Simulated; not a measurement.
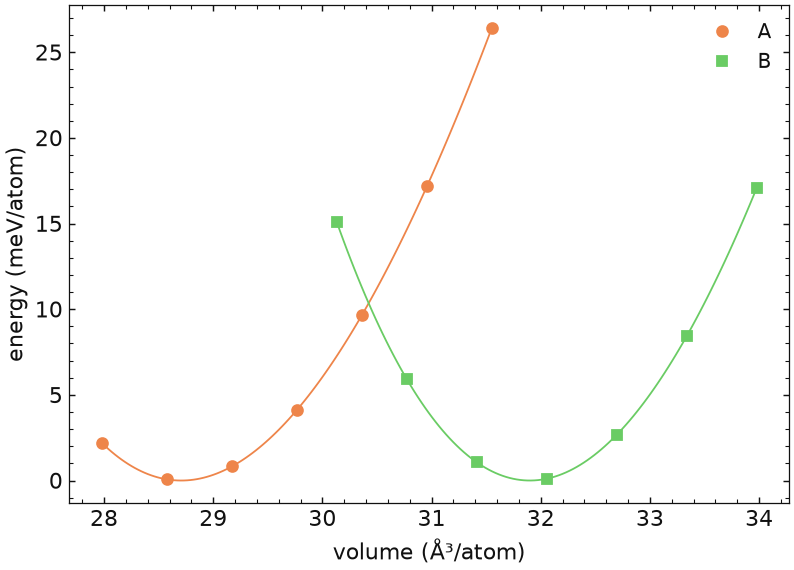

The figure compares two calculations of the energy against volume, each curve from its own zero. The first is for SnTe, space group Pm-3m (No. 221).

The cell holds 2 atoms.

Computed with an electronic-structure code: all-electron LAPW DFT, no spin polarisation; energies at scaled volumes of the given cell, shape and fractions fixed, counted from the fit's minimum, third-order Birch-Murnaghan fit. Level: r2SCAN.

| setting | value |
| --- | --- |
| k mesh | 7×7×7 |
| occupations | Fermi–Dirac |
| smearing width | 0.05 eV |
| potentials | all electron LAPW, scalar relativistic |
| program settings | basis error eV/atom 0.001 |

In the second, Sn is replaced by Pb on all its sites, which gives TePb in the same structure.

Which of A and B is the second calculation, and what did the change do?

B. The equilibrium volume rises from 28.71 to 31.90 Å³/atom (+11 %) and the bulk modulus rises from 36.3 to 44.9 GPa (+24 %).

For TePb, limits of the calculation: spin-orbit coupling left out, heavy elements.

V0 and the bulk modulus come from third-order Birch–Murnaghan fits.

Run times: of two timed runs behind this (r2SCAN equation of state; inputs of 2 atoms), the shorter took 38 s of wall time and the longer 60 s, on one thread of Intel Xeon 6975P-C (Granite Rapids) or Intel Xeon Platinum 8488C (Sapphire Rapids). The hosts were shared with other jobs. The program was a development build.
